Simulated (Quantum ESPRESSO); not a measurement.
# LiF: infrared lines

Griceite (LiF, space group Fm3̄m, No. 225); a = 4.061 Å. Zone-centre modes computed with PBE in Quantum ESPRESSO, at the computed lattice constants. Each line is drawn with a width of 6 cm⁻¹, chosen for the plot; the lines are those of transverse modes, and the longitudinal ones of polar modes lie higher.

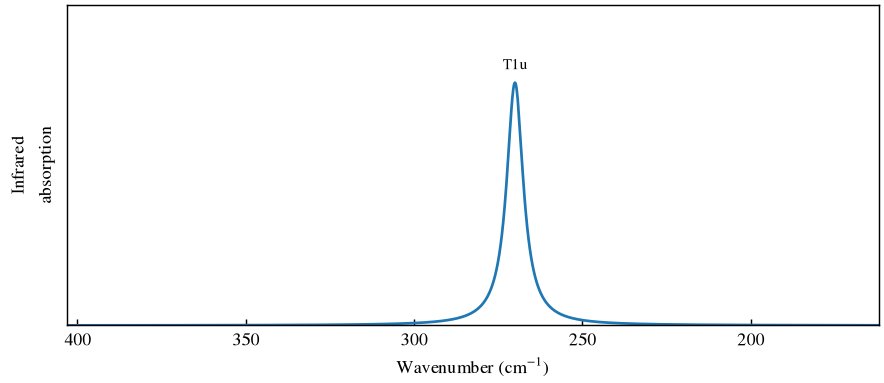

With two atoms in the primitive cell there are 3 optical modes. The two transverse ones lie at 270.0 cm⁻¹; the longitudinal one is lifted by its electric field.

Measured cost of this study's runs, whether or not they are used above (PBE, LiF, 2 atoms, k-mesh 8×8×8, cutoff 84 Ry), on shared hosts:

| program | run | hardware | wall time |
| --- | --- | --- | --- |
| Quantum ESPRESSO's pw.x | SCF | 4 MPI ranks of Intel Xeon Platinum 8488C (Sapphire Rapids) | 3.5 s |
| Quantum ESPRESSO's ph.x | phonons by linear response | 4 MPI ranks of Intel Xeon Platinum 8488C (Sapphire Rapids) | 19 s |
| Quantum ESPRESSO's dynmat.x | zone-centre modes, IR and Raman | 1 thread of Intel Xeon Platinum 8488C (Sapphire Rapids) | 0.8 s |

Each time is that of one step. Some steps read the files of earlier runs, which need not all be listed here.

[This study's Quantum ESPRESSO runs used version 7.5.]
